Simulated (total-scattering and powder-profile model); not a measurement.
# Ripples and resolution in the pair distribution function of ZnS

ZnS in the hexagonal space group P6₃mc; a = 3.812 Å and c = 18.690 Å. G(r) was computed from the structure for X-rays, with the data cut at Q = 8 and 24 Å⁻¹.

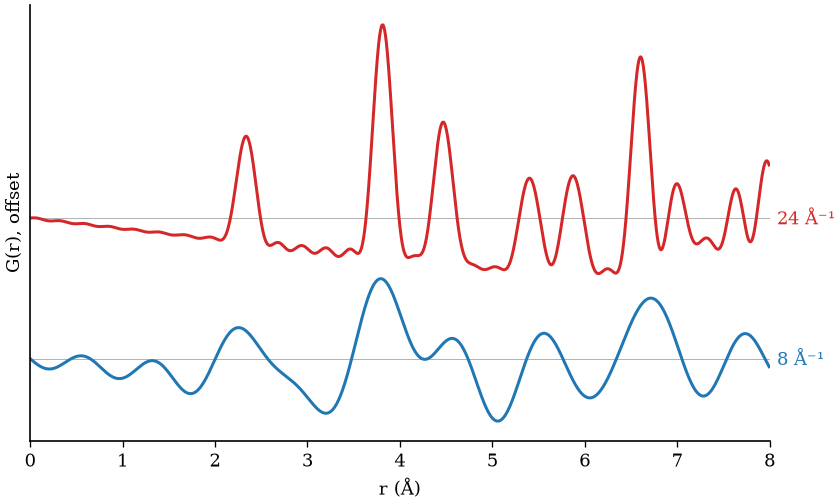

Two distances can be told apart only if they differ by about π/Q_max, which is 0.39 Å at 8 Å⁻¹ and 0.13 Å at 24 Å⁻¹. Thermal motion sets another limit: the pairs at the first distance alone give a peak about 0.22 Å wide, however far the data go. The cut also leaves ripples around every peak, with a period of about 2π/Q_max, 0.79 Å in the lowest curve. They are no distances, though they look like small peaks. This is not the usual form of ZnS, which has the space group F4̄3m.
